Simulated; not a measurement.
# Al_Sn-Sb_O (−2) in a 72-atom cell of SnO2 (P4_2/mnm), part 2 of 2

Wanted: the geometry of Al_Sn-Sb_O at charge −2 in SnO2 (P4_2/mnm), and the states that it brings. We take a cell of 72 host atoms with 1 Sn and 1 O taken out and 1 Al and 1 Sb put in.

Plane-wave PAW DFT, r2SCAN; relaxation and single points of a defect supercell at fixed charge in a uniform background.

So far: Starting point; Geometry, r2SCAN.

### 2. Geometry, r2SCAN (continued)

Level of this step: plane-wave PAW DFT, r2SCAN; relaxation of all atoms of a defect supercell at fixed charge in a uniform background; PAW set soft_1.

Step by step:

```tsv
step	energy less that of the first step (eV)	largest force component (eV/Å)
1	0.0000	13.3141
2	-7.2795	7.2383
3	-10.1337	2.5053
4	-11.3037	1.1886
5	-11.3947	0.6967
6	-11.4826	0.4707
7	-11.5133	0.2621
8	-11.5602	0.2163
9	-11.6454	0.5051
10	-11.7466	0.8188
11	-11.9009	0.6014
12	-12.1371	0.4926
13	-11.9704	2.1838
14	-12.2566	0.1959
15	-12.2662	0.0518
16	-12.2670	0.0633
17	-12.2681	0.0168
```

Relaxation step 13 was tried and not accepted.

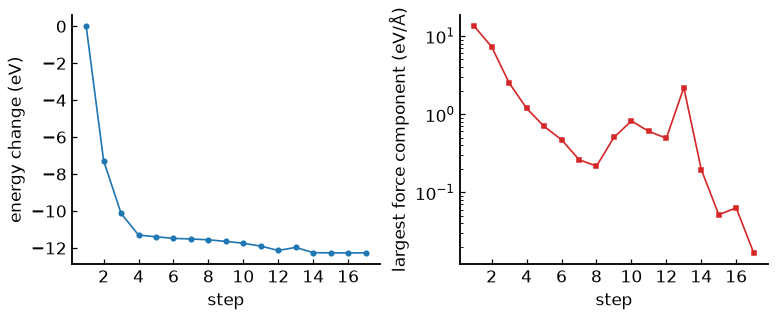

Energy and largest force along the relaxation.

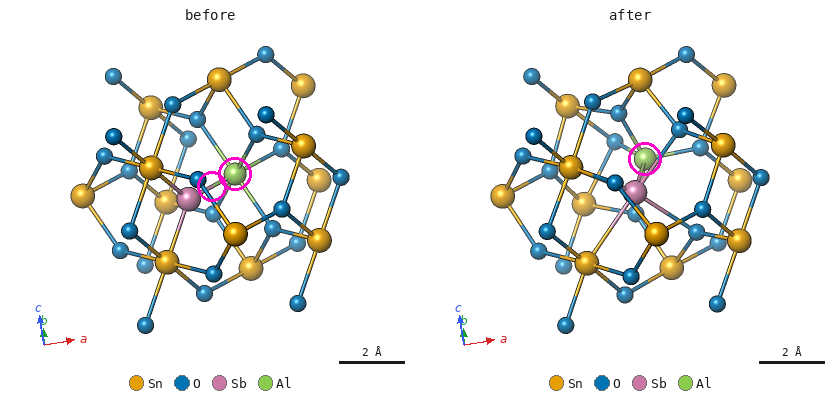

Before and after: the atoms that start within 5 Å of the centre. Al68, which moves most, is ringed if it is among them. A ring with no atom in it marks the empty centre.

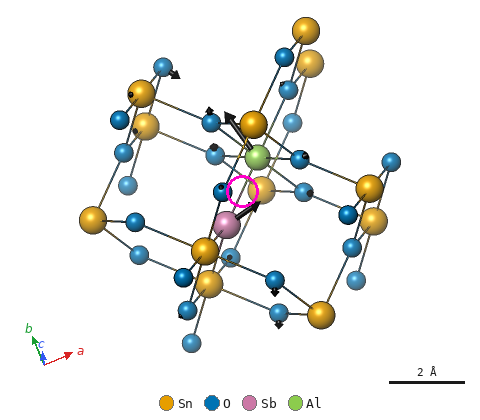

Displacements in the relaxation from the typed sites near the centre, scaled, the mean shift taken out; the longest in the cell stands for 1.34 Å. A ring marks the centre wherever it is empty.

The atoms that moved most (Å, from the sites as typed, ahead of the random displacement, the mean shift of all atoms taken out):

```tsv
atom	dx	dy	dz	length
Al68	-0.310	1.304	-0.003	1.340
Sb18	0.817	0.212	0.000	0.844
O36	0.204	-0.303	0.003	0.365
O16	-0.093	-0.240	-0.001	0.257
O28	0.052	0.222	-0.115	0.256
O10	-0.091	-0.229	0.004	0.246
O34	0.048	0.212	0.110	0.244
O51	0.105	-0.014	0.145	0.179
```

The largest force component ends at 0.0168 eV/Å, within the tolerance of 0.02 eV/Å. The energy fell by 12.27 eV, counted from the randomly displaced start.

Neighbours of the ideal centre at the end:

```tsv
atom	distance (Å)
Sb18	0.529
Al68	2.071
O45	2.485
O51	2.490
O34	2.532
O28	2.539
Sn7	2.880
Sn13	2.882
```

### 3. Levels and charges at this geometry

The relaxed structure is kept and the sampling changed to a 2×2×2 shifted mesh. This run also reports how far each state near the gap is spread, and the spin density at the nuclei.

The sampling is now a 2×2×2 shifted mesh.

Input file qm2_M2.point/input.yaml:

```yaml
crystal:
  checkpoint: "../qm2_M2.relax.run"
  host: checkpoint
total_charge: -2
basis:
  ecutwfc: 500
  xc_grid: 2
hamiltonian:
  xc: r2scan
  pseudopotentials: { kind: paw, paw: { folder: soft_1 } }
kpoints:
  mp_grid: { grid: [2, 2, 2], shift: [0.5, 0.5, 0.5] }
magnetization:
  spin_polarized: true
  initial_magnetization: 2
  spin_locking: { lock_magnetization: hard }
scf:
  occupations: { method: fermi_dirac, width: 0.01 }
  max_iter: 60
output:
  forces: true
  eigenvalues: true
  charged_corrections:
    epsilon: [4.6, 4.6, 4.91]
    static_epsilon: [13.48, 13.48, 10.42]
    defect_position: [0.423514, 0.423514, 0.666667]
  eigenstates: { localisation: true }
  populations: true
  efg: {}
  band_densities: [{ bands: [v1, v1] }, { bands: [c1, c1] }]
  write_density: true
  write_potential: true
  volumetric_format: npy
checkpoint:
  read: "../qm2_M2.relax.run"
  write: "../qm2_M2.point.run"
  compress: false
  write_wavefunctions: false
  write_every: 100000
```

Command:

```
$ dft run input.yaml --threads 8 --pin off --max-ram 15073MiB --backend cpu --events-out ev --progress --plain --runs-dir out
```

Numbers of over 12 decimals in the logs are rounded to 6 here.

The program printed:

```text
[...]
crystal.checkpoint: the structure is that of <dir>, a `relax` run, at its step 17: its result, under r2scan at a charge of -2 e; 72 atoms read, 0 with a starting moment; crystal.structure_sha256 for this input is
Sn, Sb: output.efg is read without spin–orbit coupling, which moves field gradients at and beside such atoms by some per cent and up to a factor of two; PAW files take it under magnetization.noncollinear and magnetization.spin_orbit
[...]
Crystal: 72 atoms, lattice volume = 869.415 Å³
Basis set: ecut = 500 eV, 22119 PW (Γ), exchange–correlation on 144×144×144 points (8 copies of the dense FFT grid, shifted against one another)
Bands: 385, of which v1, the nominal top of the filled ones, is band 312 counted from 1 (311 counted from 0)
Symmetry: 1 space group operations
[...]
k-points: 4 of 8 (time reversal used)
[...]
Stability of the state it starts from, as read at its close in the collinear treatment: not read, because the mixer in use, unlike msr1, does not test its closes by its own steps (another_mixer); its run was given moments
Starting moments: Σ|m| = 2 μB on 72 of 72 sites; this step starts from the density that it was given
[...]
SCF iter   9: F=-172636.837703 eV  HF=-172636.837703 eV  |F-HF|=9.17e-9  |Δ(HF+E_count)|=   4.35e-8  Δρ=7.50e-7 (↑7.50e-7 ↓7.13e-7)  dr2=1.28e-8  dr2_τ=1.51e-10  dr2_m=1.97e-10  M=2.000 μB ∫|m|=2.109 μB  ethr=1.15e-11  ⟨swp⟩=9.4  Hψ=17905  notcnv=0
SCF 1 converged in 9 iterations: F = -172636.837703 eV  dr2 = 1.28e-8
[...]
this state was not tested for a lower state beside it, because the mixer in use, unlike msr1, does not test its closes by its own steps (another_mixer; see scf.mixing.algorithm and scf.lower_state_search)
SCF converged after 9 iterations
Magnetization: 2.0000 μB (313.0000 up, 311.0000 down)
Absolute magnetization: 2.1035 μB (∫|ρ↑−ρ↓|, with the PAW one-centre terms)
[...]
Per-site moments (μB) at R_I (Å): [(0.00449973, 0.827316), (0.00971742, 0.843798), (0.00793, 0.847883), [... 69 left out ...]
Free energy (F): -172636.837703 eV
[...]
Internal energy: -172636.837703 eV  (E = F + TS)
E sigma→0 (E₀):  -172636.837703 eV
Fermi energy:    12.169262 (↑ 12.872493, ↓ 11.619701) eV
[...]
--- Forces (eV/Å), atoms counted from 1 ---
  atom   1  Sn     0.01275670     0.00556796     0.00822890
  atom   2  Sn     0.00054508     0.00152031     0.00160508
  [... 4 atoms left out ...]
  atom   7  Sn     0.03543779    -0.00842307     0.03335022
  [... 5 atoms left out ...]
  atom  13  Sn    -0.01346903     0.01608816    -0.02172150
  [... 4 atoms left out ...]
  atom  18  Sb    -0.00377823     0.03581874    -0.01545836
  [... 9 atoms left out ...]
  atom  28  O     -0.01209979     0.00998064    -0.01868790
  [... 5 atoms left out ...]
  atom  34  O     -0.00875619     0.05537217     0.01952266
  atom  35  O      0.00661453     0.02360372     0.00432281
  [... 9 atoms left out ...]
  atom  45  O      0.00850253    -0.00492774     0.00055916
  [... 5 atoms left out ...]
  atom  51  O      0.01187944    -0.01974545    -0.00909793
  [... 16 atoms left out ...]
  atom  68  Al     0.00497128    -0.04748379     0.04097622
  [... 2 atoms left out ...]
  atom  71  O      0.00979202    -0.00074146     0.01313526
  [... 1 atom left out ...]
  max |Σ_I F_I| component: 1.91e-3 eV/Å
--- PAW observables at the nuclei: V_zz in 10²¹ V/m², potentials from the cell's mean, atoms counted from 1 ---
  [... 12 lines on atoms farther from the defect left out ...]
  atom   7  Sn V_zz =   -18.835175   η = 0.1249   by run symmetry: allowed
            electrostatic potential = -8175.805201 V   contact ρ = 1310831.139086 e/Å³   contact ρ_s (e/Å³): all electrons +3.753478, valence +3.663041
  [... 10 lines on atoms farther from the defect left out ...]
  atom  13  Sn V_zz =   -19.103432   η = 0.1138   by run symmetry: allowed
[...]
atom  18  Sb V_zz =   -37.816489   η = 0.5613   by run symmetry: allowed
[...]
atom  28  O  V_zz =    -8.393863   η = 0.7472   by run symmetry: allowed
[...]
atom  34  O  V_zz =    -8.396677   η = 0.7410   by run symmetry: allowed
[...]
atom  35  O  V_zz =    -9.779464   η = 0.0534   by run symmetry: allowed
[...]
atom  45  O  V_zz =    +9.449541   η = 0.6401   by run symmetry: allowed
[...]
atom  51  O  V_zz =    +9.446468   η = 0.6321   by run symmetry: allowed
[...]
atom  68  Al V_zz =    +2.056565   η = 0.7068   by run symmetry: allowed
[...]
atom  71  O  V_zz =    -7.522735   η = 0.4217   by run symmetry: allowed
[...]
F Makov-Payne    = n/a  (the rows are of the electrons' constant alone; dft place-levels tells what screens the charge)
[...]
--- Band table (eV; the first three rows and the last of 8) ---
[...]
[... further k-points left out ...]
--- Löwdin populations: 72 sites ---
  site symbol       q [e]    m [muB]
     0     Sn     12.1795     0.0166
     1     Sn     12.1809     0.0302
  [... 4 atoms left out ...]
     6     Sn     12.5952     0.0413
  [... 5 atoms left out ...]
    12     Sn     12.5979     0.0428
  [... 4 atoms left out ...]
    17     Sb     14.6466     0.6811
  [... 9 atoms left out ...]
    27      O      6.8816     0.0261
  [... 5 atoms left out ...]
    33      O      6.8816     0.0268
    34      O      6.8680     0.0152
  [... 9 atoms left out ...]
    44      O      6.8902     0.0679
  [... 5 atoms left out ...]
    50      O      6.8908     0.0677
  [... 16 atoms left out ...]
    67     Al      1.8813     0.0104
  [... 2 atoms left out ...]
    70      O      6.8732     0.0106
  [... 1 atom left out ...]
  spilling = 0.005245 (of n_electrons = 624.000000)
--- Band densities, each state counted as filled ---
  window                                       electrons  max residual (eV)  cut levels
  bands: [v1, v1]                    1.000000 + 1.000000             2.1e-4           0
  bands: [c1, c1]                    1.000000 + 1.000000             3.3e-4           0
```

Elapsed: 4.7 min, on 8 threads of Arm Neoverse V2, shared host; peak memory 13 GiB; 36 min of CPU time.

Under r2SCAN at a 2×2×2 shifted mesh the largest force component on this structure is 0.06 eV/Å.

States next to the filling edge at the first k-point, on the run's own zero (eigenstates.tsv). The participation number counts the atoms that a state is spread over, of 72; bands count from 0.

```tsv
spin	band	energy (eV)	occupation	participation	largest share on	share
down	305	8.616	1.00	25.0	O17	0.11
down	306	8.706	1.00	15.9	O51	0.19
down	307	8.804	1.00	7.1	O45	0.32
down	308	8.966	1.00	18.9	O51	0.17
down	309	10.803	1.00	9.9	Sb18	0.26
down	310	11.136	1.00	10.1	Sb18	0.22
down	311	12.233	0.00	53.7	Sb18	0.08
down	312	12.761	0.00	8.8	Sb18	0.31
down	313	13.641	0.00	49.5	Sb18	0.06
down	314	13.829	0.00	49.9	Sn2	0.06
down	315	13.891	0.00	53.8	Sn8	0.05
up	307	8.744	1.00	7.1	O45	0.32
up	308	8.917	1.00	23.8	O51	0.13
up	309	10.604	1.00	8.7	Sb18	0.28
up	310	10.979	1.00	9.9	Sb18	0.23
up	311	11.572	1.00	5.8	Sb18	0.39
up	312	12.244	1.00	59.3	Sb18	0.06
up	313	13.499	0.00	48.7	Sn50	0.05
up	314	13.753	0.00	47.8	Sn2	0.05
up	315	13.819	0.00	58.0	Sn31	0.04
up	316	14.316	0.00	55.2	Sn25	0.06
up	317	14.543	0.00	47.7	Sn32	0.04
```

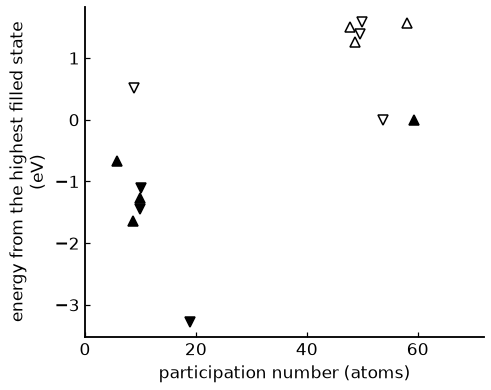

States next to the filling edge at the first k-point: energy against spread. Filled marks are occupied, open marks empty; triangles up and down are the spins.

Under r2SCAN at the first k-point of a 2×2×2 shifted mesh, the highest filled state is spin up, spread over 59 of 72 atoms, and the lowest empty one, 0.01 eV below it, is spin down, spread over 54 of 72 atoms.

Löwdin populations of the atoms near the centre, and their excess over far atoms of the same element, which can also hold differences between inequivalent host sites (the log counts sites from 0):

```tsv
atom	distance from the centre (Å)	electrons	excess
Sb18	0.53	14.647	-
Al68	2.07	1.881	-
O45	2.48	6.890	0.014
O51	2.49	6.891	0.015
O34	2.53	6.882	0.006
O28	2.54	6.882	0.006
Sn7	2.88	12.595	0.416
Sn13	2.88	12.598	0.419
```

The largest moments in the atoms' spheres: Sb18 0.22, O45 0.07, O51 0.07, O53 0.06, O15 0.03, O9 0.03 μB.

Contact couplings A = (2/3) μ0 ge μB gN μN ρs / (2S h), for each element's most abundant magnetic isotope:

```tsv
atom	isotope	distance from the centre (Å)	contact spin density (e/Å³)	A (MHz)
Sb18	121Sb	0.53	16.4	1307.5
Sn8	119Sn	6.55	6.92	-859.7
Sn2	119Sn	6.55	6.92	-859.1
Sn25	119Sn	3.94	6.91	-857.7
Sn31	119Sn	3.94	6.83	-848.6
Sn50	119Sn	4.15	6.82	-847.5
Sn55	119Sn	6.50	6.09	-756.0
Sn32	119Sn	4.10	6.08	-754.6
Sn19	119Sn	5.93	5.66	-702.5
Sn67	119Sn	4.70	5.43	-673.8
```

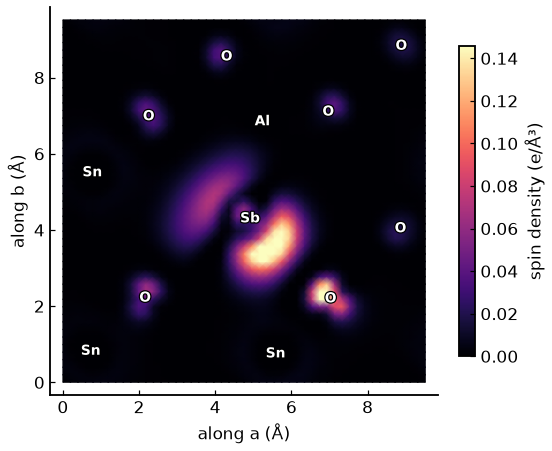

Spin density in the ab plane at fractional z = 0.667, through the centre, with atoms of Sn and O and Sb and Al within 0.45 Å of it.

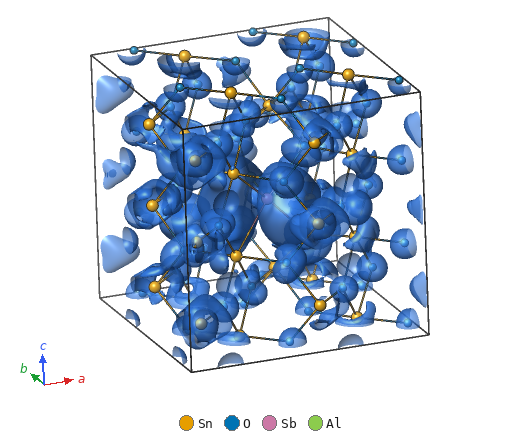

Surface of spin density = 0.0036 e/Å³, which holds about 70 % of the integral of its size.

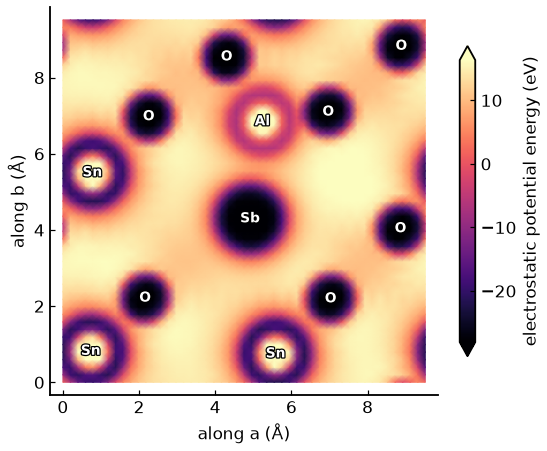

Electrostatic potential energy in the ab plane at fractional z = 0.667, through the centre, with atoms of Sn and O and Sb and Al within 0.45 Å of it. With pseudopotentials it is smooth inside the atoms' cores, unlike the true potential.

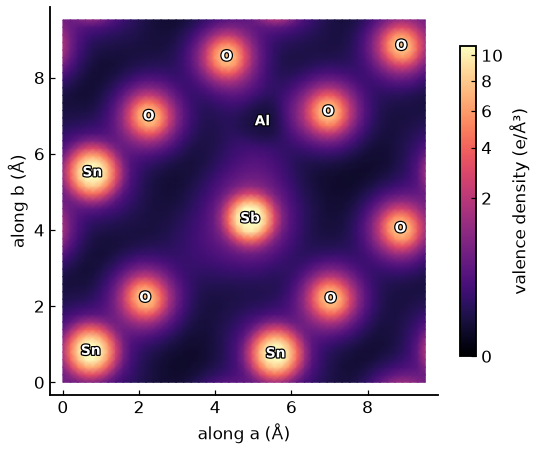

Valence density in the ab plane at fractional z = 0.667, through the centre, with atoms of Sn and O and Sb and Al within 0.45 Å of it. It is the smooth field of the valence electrons, not physical close to the nuclei. The colour scale is stretched toward low values.

### 4. Outcome

| Quantity | Value |
| --- | --- |
| charge | −2 |
| total moment | 2.00 μB, locked in the input |
| energy over the lowest state of this charge, uncorrected | 0.13 eV |
| energy gained in the first finished relaxation of this state as set up | 12.27 eV, from the randomly displaced start |
| largest displacement from the ideal sites | 1.34 Å |
| atoms nearest to the centre | Sb 0.53, Al 2.07, O 2.48, O 2.49, O 2.53, O 2.54 Å |
| highest filled state at the first k-point | spin up, spread over 59 of 72 atoms |
| lowest empty state at the first k-point | 0.01 eV below it, spin down, spread over 54 of 72 atoms |
| largest contact hyperfine coupling | 1308 MHz (121Sb, Sb18) |

What this shows: At charge −2 the cell relaxes by 12.27 eV from its start (a figure that depends in part on that start) in its first finished relaxation; after the last one (r2SCAN) atoms stand up to 1.34 Å from the ideal sites; at the first k-point the highest filled state is spread over 59 of 72 atoms and the lowest empty one lies 0.01 eV below it. Another run of this charge, with another spin or start, lies 0.13 eV lower under r2SCAN at a 2×2×2 shifted mesh, a margin that sampling or further relaxation can turn. The energy fell by 12.268 eV from the randomly displaced start; against the sites as typed, Al68 ends farthest off, by 1.34 Å, once the mean shift is taken out. Limits: r2SCAN makes the gap too small and tends to spread out bound carriers; spin–orbit coupling, which can matter with heavy atoms, is left out.

[Logs are printed without paths, hosts, clocks, repeated set-up lines and the standing remarks that a program may print on its own settings, such as how far it seeks lower states.]

[Hosts, paths, dates, database ids (printed as entryN), source tags and the programs' standing remarks are cut or masked in the printed files.]

[A defect's name tells the site on which it was built; relaxed atoms can leave that site.]

[For some hosts the program warned that the k-mesh of the response run may be too coarse for force constants and the static dielectric constant; such warnings are not shown here.]
